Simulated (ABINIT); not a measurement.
## Quasiparticle gap of TlBr (Pm-3m) in ABINIT

How does a plane-wave GW calculation on TlBr (Pm-3m) run from the first input to the gap?

Calculated with ABINIT 10.8.3; PBE and many-body steps on it, plane waves.

### Step 1. The structure

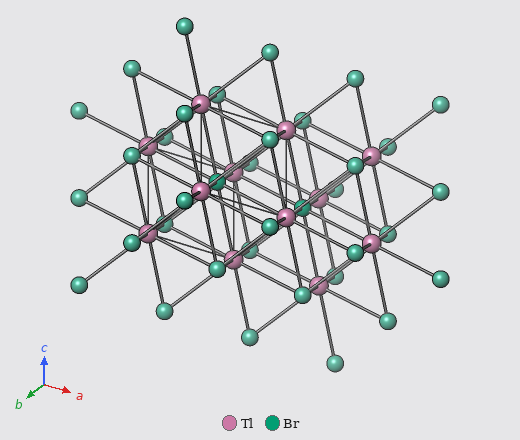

The starting structure, seen from a free direction (thallium pink, bromine teal). 2×1×1 cells are drawn. Some periodic images of atoms are drawn too.

The cell and positions come from the Crystallography Open Database and are kept as given unless a step says otherwise.

### Step 2. Ground state

This step: ABINIT 10.8.3; DFT, PBE with spin-orbit coupling, plane waves, norm-conserving pseudopotentials.

The ground-state density comes first.

The input, run.abi:

```
acell 3*1.0 Angstrom
rprim 
  3.980000000000 0.000000000000 0.000000000000
  0.000000000000 3.980000000000 0.000000000000
  0.000000000000 0.000000000000 3.980000000000
ntypat 2
znucl 81 35
natom 2
typat 1 2
xred 
  0.000000000000 0.000000000000 0.000000000000
  0.500000000000 0.500000000000 0.500000000000
pp_dirpath "pseudos"
pseudos "Tl.upf, Br.upf"
ecut 34
nspinor 2
ngkpt 4 4 4
nshiftk 1
shiftk 0 0 0
kptopt 1
chksymbreak 0
nband 48
occopt 1
tolvrs 1e-10
nstep 60
prtwf 0
optforces 0
optstress 0
indata_prefix "in"
outdata_prefix "out"
tmpdata_prefix "tmp"
```

The run is started by

```console
> OMP_NUM_THREADS=1 mpirun -n 8 abinit run.abi > log
```

Numbers of over 12 decimals in the logs are rounded to 6 here.

Log:

```text
.Version 10.8.3 of ABINIT. v10.8.2 released Aug 2026.

 Symmetries : space group Pm -3 m (#221); Bravais cP (primitive cubic)
================================================================================
 Values of the parameters that define the memory need of the present run
     intxc =       0    ionmov =       0      iscf =       7    lmnmax =      18
     lnmax =      18     mgfft =      40  mpssoang =       5    mqgrid =    3001
     natom =       2  nloc_mem =       1    nspden =       1   nspinor =       2
    nsppol =       1      nsym =      48    n1xccc =    2501    ntypat =       2
    occopt =       1   xclevel =       2
-    mband =          48        mffmem =           1         mkmem =           2
       mpw =        4068          nfft =       64000          nkpt =          10
================================================================================
  Rough estimation (10% accuracy) of disk space for files :
================================================================================

--------------------------------------------------------------------------------
------------- Echo of variables that govern the present computation ------------
--------------------------------------------------------------------------------
 -outvars: echo values of preprocessed input variables --------
            acell      1.8897261259E+00  1.8897261259E+00  1.8897261259E+00 Bohr

      chksymbreak           0
             ecut      3.40000000E+01 Hartree
-          fftalg         312

              ixc     -101130
              kpt      0.00000000E+00  0.00000000E+00  0.00000000E+00
                       2.50000000E-01  0.00000000E+00  0.00000000E+00
                       5.00000000E-01  0.00000000E+00  0.00000000E+00
                       2.50000000E-01  2.50000000E-01  0.00000000E+00
                       5.00000000E-01  2.50000000E-01  0.00000000E+00
                       5.00000000E-01  5.00000000E-01  0.00000000E+00
                       2.50000000E-01  2.50000000E-01  2.50000000E-01
                       5.00000000E-01  2.50000000E-01  2.50000000E-01
                       5.00000000E-01  5.00000000E-01  2.50000000E-01
                       5.00000000E-01  5.00000000E-01  5.00000000E-01
         kptrlatt        4    0    0      0    4    0      0    0    4
          kptrlen      3.00844399E+01
P           mkmem           2
            natom           2
            nband          48
            ngfft          40      40      40
             nkpt          10
          nspinor           2
            nstep          60
             nsym          48
           ntypat           2
              occ      1.000000  1.000000  1.000000  1.000000  1.000000  1.000000
                       1.000000  1.000000  1.000000  1.000000  1.000000  1.000000
                       1.000000  1.000000  1.000000  1.000000  1.000000  1.000000
                       1.000000  1.000000  1.000000  1.000000  1.000000  1.000000
                       1.000000  1.000000  1.000000  1.000000  1.000000  1.000000
                       1.000000  1.000000  1.000000  1.000000  1.000000  1.000000
                       1.000000  1.000000  0.000000  0.000000  0.000000  0.000000
                       0.000000  0.000000  0.000000  0.000000  0.000000  0.000000
        optforces           0
        optstress           0
            prtwf           0
            rprim      3.9800000000E+00  0.0000000000E+00  0.0000000000E+00
                       0.0000000000E+00  3.9800000000E+00  0.0000000000E+00
[...]
spgroup         221

           tolvrs      1.00000000E-10

             xred      0.0000000000E+00  0.0000000000E+00  0.0000000000E+00
[...]
znucl       81.00000   35.00000

================================================================================

 chkinp: Checking input parameters for consistency.

================================================================================
== DATASET  1 ==================================================================
-   mpi_nproc: 8, omp_nthreads: 1 (-1 if OMP is not activated)
-    --> not optimal distribution: autoparal keyword recommended in input file <--

--- !DatasetInfo
iteration_state: {dtset: 1, }
dimensions: {natom: 2, nkpt: 10, mband: 48, nsppol: 1, nspinor: 2, nspden: 1, mpw: 4068, }
cutoff_energies: {ecut:  34.0, pawecutdg:  -1.0, }
electrons: {nelect:   3.80000000E+01, charge:   0.00000000E+00, occopt:   1.00000000E+00, tsmear:   1.00000000E-02, }

 Real(R)+Recip(G) space primitive vectors, cartesian coordinates (Bohr,Bohr^-1):
 R(1)=  7.5211100  0.0000000  0.0000000  G(1)=  0.1329591  0.0000000  0.0000000
 R(2)=  0.0000000  7.5211100  0.0000000  G(2)=  0.0000000  0.1329591  0.0000000
 R(3)=  0.0000000  0.0000000  7.5211100  G(3)=  0.0000000  0.0000000  0.1329591
 Unit cell volume ucvol=  4.2544735E+02 bohr^3
 Angles (23,13,12)=  9.00000000E+01  9.00000000E+01  9.00000000E+01 degrees

 getcut: wavevector=  0.0000  0.0000  0.0000  ngfft=  40  40  40
         ecut(hartree)=     34.000   => boxcut(ratio)=   2.02616

--- Pseudopotential description ------------------------------------------------
- Tl Generated using ONCVPSP code by D. R. Hamann
- 81.00000  21.00000  180507                  znucl, zion, pspdat
12 -101130 2 -1 2130                          pspcod,pspxc,lmax,lloc,mmax
     nproj     2     4     4     0
     spin-orbit psp
        nprojso     4     4     0
  pspatm : epsatm=   25.89585144
         --- l  ekb(1:nproj) -->
[...]
1    7.636031    1.323770    0.007350    0.002786
             2    3.910244    0.556719    0.001370    0.000086
  spin-orbit 1    1.448340   -0.382073    0.091366   -0.016378
  spin-orbit 2    0.176669   -0.062355    0.016968   -0.000612
 pspatm: atomic psp has been read  and splines computed

- Br Generated using ONCVPSP code by D. R. Hamann
- 35.00000  17.00000  180506                  znucl, zion, pspdat
12 -101130 2 -1 1110                          pspcod,pspxc,lmax,lloc,mmax
     nproj     2     3     2     0
     spin-orbit psp
        nprojso     4     3     0
  pspatm : epsatm=   32.01374315
         --- l  ekb(1:nproj) -->
[...]
1    5.494348    0.996687    0.011796
             2   -9.088878   -4.053638
  spin-orbit 1    0.454428   -0.253788    0.061449   -0.000653
  spin-orbit 2    0.018228    0.011893   -0.000059
 pspatm: atomic psp has been read  and splines computed

   2.20056459E+03                                ecore*ucvol(ha*bohr**3)
--------------------------------------------------------------------------------

_setup2: Arith. and geom. avg. npw (full set) are    4030.359    4030.330

================================================================================

--- !BeginCycle
iteration_state: {dtset: 1, }
solver: {iscf: 7, nstep: 60, nline: 4, wfoptalg: 0, }
tolerances: {tolvrs: 1.00E-10, }

     iter   Etot(hartree)      deltaE(h)  residm     vres2
 ETOT  1  -327.04966240411    -3.270E+02 3.433E-01 9.802E+01
 ETOT  2  -327.29575842514    -2.461E-01 1.201E-02 8.237E+00
 ETOT  3  -327.29805267555    -2.294E-03 1.006E-03 1.844E-01
 ETOT  4  -327.29809627734    -4.360E-05 1.189E-03 7.185E-02
 ETOT  5  -327.29810565969    -9.382E-06 8.319E-04 1.867E-03
 ETOT  6  -327.29810640427    -7.446E-07 4.763E-04 5.766E-05
 ETOT  7  -327.29810641312    -8.852E-09 9.306E-04 4.982E-07
 ETOT  8  -327.29810641320    -8.060E-11 3.776E-04 1.151E-08
 ETOT  9  -327.29810641319     4.661E-12 7.426E-04 5.512E-10
 ETOT 10  -327.29810641320    -3.070E-12 3.116E-04 1.654E-11

 At SCF step   10       vres2   =  1.65E-11 < tolvrs=  1.00E-10 =>converged.

--- !ResultsGS
iteration_state: {dtset: 1, }
comment   : Summary of ground state results
lattice_vectors:
- [  7.5211100,   0.0000000,   0.0000000, ]
- [  0.0000000,   7.5211100,   0.0000000, ]
- [  0.0000000,   0.0000000,   7.5211100, ]
lattice_lengths: [   7.52111,    7.52111,    7.52111, ]
lattice_angles: [ 90.000,  90.000,  90.000, ] # degrees, (23, 13, 12)
lattice_volume:   4.2544735E+02
convergence: {deltae: -3.070E-12, res2:  1.654E-11, residm:  3.116E-04, diffor:  0.000E+00, }
etotal    :  -3.27298106E+02
entropy   :   0.00000000E+00
fermie    :   1.42286540E-01
cartesian_stress_tensor: null
pressure_GPa: null
xred      :
- [  0.0000E+00,   0.0000E+00,   0.0000E+00, Tl]
- [  5.0000E-01,   5.0000E-01,   5.0000E-01, Br]
cartesian_forces: null
force_length_stats: {min: null, max: null, mean: null, }

 Integrated electronic density in atomic spheres:
 ------------------------------------------------
 Atom  Sphere_radius  Integrated_density
    1        2.00000         17.32134534
    2        2.00000         14.18948829
================================================================================

 ----iterations are completed or convergence reached----

 Mean square residual over all n,k,spin=   17.226E-07; max=  31.164E-05
 reduced coordinates (array xred) for    2 atoms
       0.000000000000      0.000000000000      0.000000000000
       0.500000000000      0.500000000000      0.500000000000
 rms dE/dt=  0.0000E+00; max dE/dt=  0.0000E+00; dE/dt below (all hartree)
    1       0.000000000000      0.000000000000      0.000000000000
    2       0.000000000000      0.000000000000      0.000000000000

 cartesian coordinates (angstrom) at end:
    1      0.000000     0.000000     0.000000
    2      1.990000     1.990000     1.990000
 length scales=  1.889726125908  1.889726125908  1.889726125908 bohr
              =  1.000000000000  1.000000000000  1.000000000000 angstroms
 prteigrs : about to open file out_EIG
 Fermi (or HOMO) energy (hartree) =   0.14229   Average Vxc (hartree)=  -0.34840
 Eigenvalues (hartree) for nkpt=  10  k points:
 kpt#   1, nband= 48, wtk=  0.01563, kpt=  0.0000  0.0000  0.0000 (reduced coord)
  -4.45519   -4.45519   -2.99423   -2.99423   -2.25151   -2.25151   -2.25151   -2.25151
  -2.06867   -2.06867   -2.06867   -2.06867   -2.02881   -2.02881   -2.02881   -2.02881
  -2.02881   -2.02881   -0.36453   -0.36453   -0.27400   -0.27400   -0.27400   -0.27400
  -0.19503   -0.19503   -0.19503   -0.19503   -0.19066   -0.19066   -0.02908   -0.02908
   0.07843    0.07843    0.09885    0.09885    0.09885    0.09885    0.34922    0.34922
   0.39910    0.39910    0.39910    0.39910    0.42845    0.42845    0.42845    0.42845
 prteigrs : prtvol=0 or 1, do not print more k-points.

--- !EnergyTerms
iteration_state     : {dtset: 1, }
comment             : Components of total free energy in Hartree
kinetic             :  1.32560481670180E+02
hartree             :  9.20772307422467E+01
xc                  : -5.73158431364231E+01
Ewald energy        : -1.75759259554774E+02
psp_core            :  5.17235474085144E+00
local_psp           : -2.81724082184951E+02
non_local_psp       : -4.23089886903280E+01
total_energy        : -3.27298106413198E+02
total_energy_eV     : -8.90623519118771E+03
band_energy         : -4.68432866974138E+01

== END DATASET(S) ==============================================================
================================================================================

 -outvars: echo values of variables after computation  --------
           etotal     -3.2729810641E+02
            nband          48
             nkpt          10
          spgroup         221
 [... the other variables as echoed above ...]

 Calculation completed.
```

Wall time 65 s (8 MPI ranks of Arm Neoverse N1, shared host); peak memory 0.63 GiB; 8.6 min of CPU time.

Numbers from this step:

```
total energy               : -8906.2352 eV
gap                        : 1.240 eV
k of the valence top       : 0.5, 0, 0
k of the conduction bottom : 0.5, 0.5, 0.5
least direct gap           : 1.642 eV
```

The gap is indirect, with the least direct gap 0.40 eV higher.

(Part 1 of 3 ends here.)

[Paths, hosts, dates, memory and timing lines, banners, echoed tables and standing remarks are left out of the program output.]

[Logs are printed without paths, hosts, clocks, repeated set-up lines and the standing remarks that a program may print on its own settings, such as how far it seeks lower states.]

[Runs of the session that timed out or met a known fault of the program may be left out.]

[Hosts, paths, dates, database ids (printed as entryN), source tags and the programs' standing remarks are cut or masked in the printed files.]

[G0W0 gaps are taken among the corrected bands and points alone; a level outside them can change the order at an edge.]

[Where the unnamed code stands beside ABINIT at settings called matched, ABINIT's density can come from a denser mesh and the files from another edition; pairs whose starting gaps differed by over 0.03 eV were left out, so agreement reads better than it is.]
